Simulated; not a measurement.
# Native defects of Li₂O and their charge

Native defects in Li₂O (Fm3̄m): an O interstitial (O_i), placed in a void with 8 neighbours; a Li interstitial (Li_i), placed in a void with 8 neighbours; an O vacancy (V_O). All were run with PBEsol. Each line is the lowest formation energy of one defect, its slope the charge, its dots the transition levels.

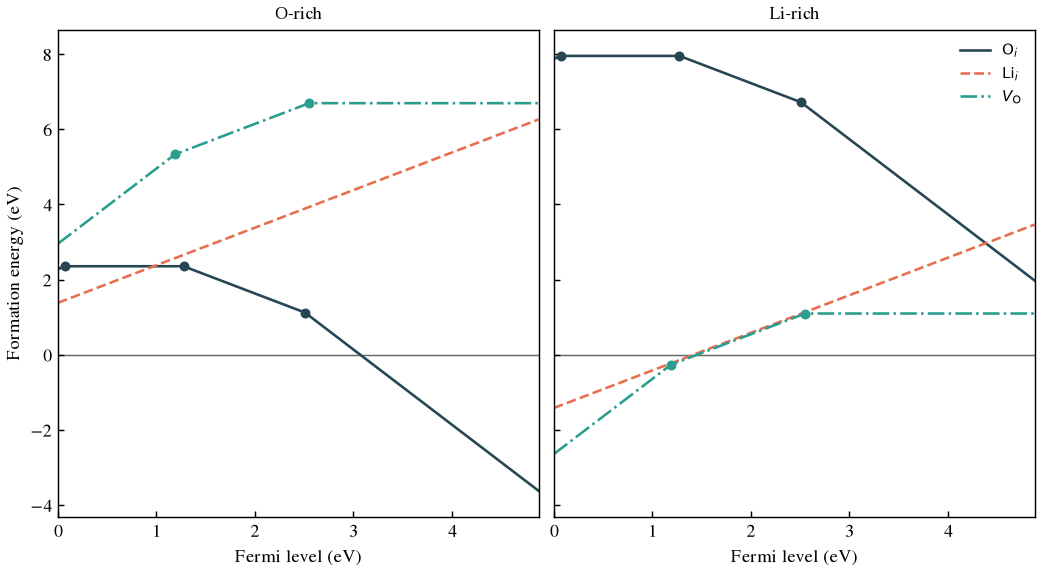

Under O-rich conditions the cheapest of these three at the valence edge is Li_i (+1, 1.38 eV) and at the conduction edge O_i (−2, −3.62 eV). Under Li-rich conditions the cheapest of these three at the valence edge is V_O (+2, −2.64 eV), and it stays so at the conduction edge (0, 1.10 eV). The cheapest positive and the cheapest negative defect cost the same with the Fermi level 4.38 eV above the valence edge; with these defects alone it would settle close to there. Antisites weren't run.

| defect | charge states | transition levels above the valence edge (eV) |
| --- | --- | --- |
| O_i | +1 to −2 | +1/0 at 0.08, 0/−1 at 1.27 and −1/−2 at 2.51 |
| Li_i | +1 to 0 | none, +1 throughout |
| V_O | +2 to 0 | +2/+1 at 1.19 and +1/0 at 2.55 |

Charged states carry finite-size corrections of up to 1.11 eV. Levels within about 0.2 eV of a band edge can't be told from shallow ones in a cell of 81 atoms. Where a line runs below zero the crystal would take up the defect until the Fermi level has moved. PBEsol gives a gap of 4.88 eV, probably less than the measured one, and it can misplace deep levels by an eV or more. Compounds other than the host aren't considered in these limits.

Values given without a source come from calculations.

Measured cost of this study's runs, whether or not they are used above, on shared hosts:

| run | level | formula | atoms | charge | k-mesh | cutoff | hardware | runs | wall time |
| --- | --- | --- | --- | --- | --- | --- | --- | --- | --- |
| relaxation of atoms | PBEsol | Li27O14; Li55O27 | 82 | -2 to +1 | 1×1×1 | 420 eV | 4 threads of Arm Neoverse V2 | 4 | 29 to 98 s each |
| relaxation of atoms | PBEsol, spin-polarised | Li27O14; Li55O27 | 82 | -2 to +1 | 1×1×1 | 420 eV | 4 threads of Arm Neoverse V2 | 6 | 1.8 to 3.1 min each |
| relaxation of atoms and bands | PBEsol | Li2O | 3 | 0 | 3×3×3 | 420 eV | 4 threads of Arm Neoverse V2 | 2 | 0.82 to 0.87 s each |
| SCF, from a saved state | PBEsol | Li27O14; Li55O27 | 82 | -2 to +1 | 2×2×2 | 420 eV | 4 threads of Arm Neoverse V2 | 8 | 49 to 73 s each |
| SCF and fields at the nuclei, from a saved state | PBEsol, spin-polarised | Li27O14; Li55O27 | 82 | -2 to +1 | 2×2×2 | 420 eV | 4 threads of Arm Neoverse V2 | 6 | 1.8 to 2.2 min each |
| SCF and bands | PBEsol | Li2O | 3 | 0 | 6×6×6 | 420 eV | 4 threads of Arm Neoverse V2 | 2 | 0.83 s each |
| place-levels (post-processing) | PBEsol | Li27O14; Li55O27 | 82 | 0 | – | – | 4 threads of Arm Neoverse V2 | 2 | 0.44 to 0.65 s each |
| SCF, from a saved state | PBEsol, spin-polarised | Li55O27 | 82 | 0 | 2×2×2 | 420 eV | 4 threads of Arm Neoverse V2 | 3 | 90 to 94 s each |
| relaxation of atoms | PBEsol, spin-polarised | Li27O13 | 80 | -1 to +1 | 1×1×1 | 420 eV | 4 threads of Arm Neoverse V1 | 2 | 63 to 95 s each |
| relaxation of atoms | PBEsol | Li27O13 | 80 | 0 to +2 | 1×1×1 | 420 eV | 4 threads of Arm Neoverse V1 | 2 | 30 to 41 s each |
| relaxation of atoms and bands | PBEsol | Li2O | 3 | 0 | 3×3×3 | 420 eV | 4 threads of Arm Neoverse V1 | 1 | 0.96 s |
| SCF and fields at the nuclei, from a saved state | PBEsol, spin-polarised | Li27O13 | 80 | -1 to +1 | 2×2×2 | 420 eV | 4 threads of Arm Neoverse V1 | 2 | 2.4 min each |
| SCF, from a saved state | PBEsol | Li27O13 | 80 | 0 to +2 | 2×2×2 | 420 eV | 4 threads of Arm Neoverse V1 | 5 | 48 to 64 s each |
| SCF and bands | PBEsol | Li2O | 3 | 0 | 6×6×6 | 420 eV | 4 threads of Arm Neoverse V1 | 1 | 1.1 s |
| place-levels (post-processing) | PBEsol | Li27O13 | 80 | 0 | – | – | 4 threads of Arm Neoverse V1 | 1 | 0.56 s |

Each time is that of one step. Some steps read the files of earlier runs, which need not all be listed here.
